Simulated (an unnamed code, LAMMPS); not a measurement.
**What do other settings change for Na+ FSI- in dimethoxyethane and ethylene carbonate and a fluorinated ether (TTE) at 430 K (144 atoms)?**

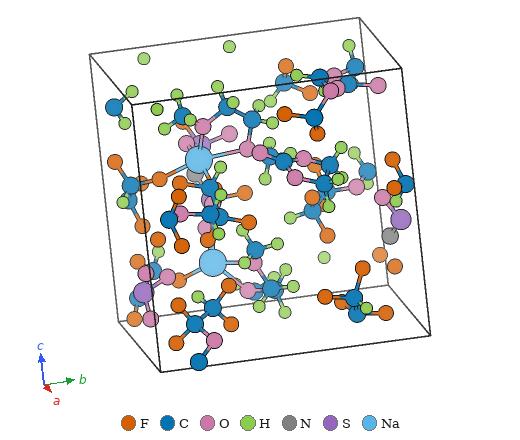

The cell (fluorine orange, carbon blue, oxygen pink, hydrogen green, nitrogen grey, sulfur purple, sodium blue). Bonds to atoms that aren't drawn are left out. Some periodic images of atoms are drawn too.

Density of this cell: 1.38 g/cm³. The cell holds 144 atoms: 36 F, 34 C, 22 O, 44 H, 2 N, 4 S and 2 Na. Its edges and angles: a = 12.681 Å, b = 12.681 Å, c = 12.681 Å, α = 90.0°, β = 90.0°, γ = 90.0°. 2 dimethoxyethane, 2 ethylene carbonate, 4 a fluorinated ether (TTE), 2 Na+, 2 FSI- placed at random, at 1.38 g/cm³; overlaps pushed apart, then 10 ps at 550 K with Joung-Cheatham ions (J. Phys. Chem. B 112, 9020 (2008)); MMFF94 bonds, angles, torsions, charges and radii (Halgren, J. Comput. Chem. 17, 490 (1996)) in harmonic and 12-6 forms; charges of ions scaled by 0.8. Snapshot after 30 ps at 430 K and fixed volume.

Geometry: as built.

Reference run: Kohn-Sham DFT, PBE+D3(BJ), PAW (set soft_2), plane waves (unnamed code), cutoff 420 eV, Γ point, fixed occupations.

| Item | Value |
| --- | --- |
| r.m.s. force component | 1.08 eV/Å |
| pressure | 1.003 GPa |
| gap (highest filled to lowest empty level) | 4.576 eV |
| SCF cycles | 11 |
| time | 10 s on 8 threads of Intel Xeon 6975P-C (Granite Rapids), shared host |

Variants, in no order:
A. own harder PAW set (1050 eV)
B. functional r2SCAN+D3(BJ) (500 eV)
C. charge +1 (smearing 0.025 eV, spin polarised)
D. support functions medium
E. functional PBE0+D3(BJ)

Q: Order the variants from the smallest to the largest r.m.s. change of the forces.

D, A, C, B, E.

| variant | Δ force, r.m.s. (meV/Å) | share of r.m.s. force (%) |
| --- | --- | --- |
| D. support functions medium | 5.73 | 0.531 |
| A. own harder PAW set (1050 eV) | 14.2 | 1.32 |
| C. charge +1 (smearing 0.025 eV, spin polarised) | 110 | 10.2 |
| B. functional r2SCAN+D3(BJ) (500 eV) | 236 | 21.8 |
| E. functional PBE0+D3(BJ) | 409 | 37.9 |

[Hosts, paths, dates, database ids (printed as entryN), source tags and the programs' standing remarks are cut or masked in the printed files.]

[The MMFF94 radii named for the starting cell were scaled by 0.96; in molecules described by MMFF94, hydrogen bound to N, O or S took a small fixed 12-6 site in their place.]
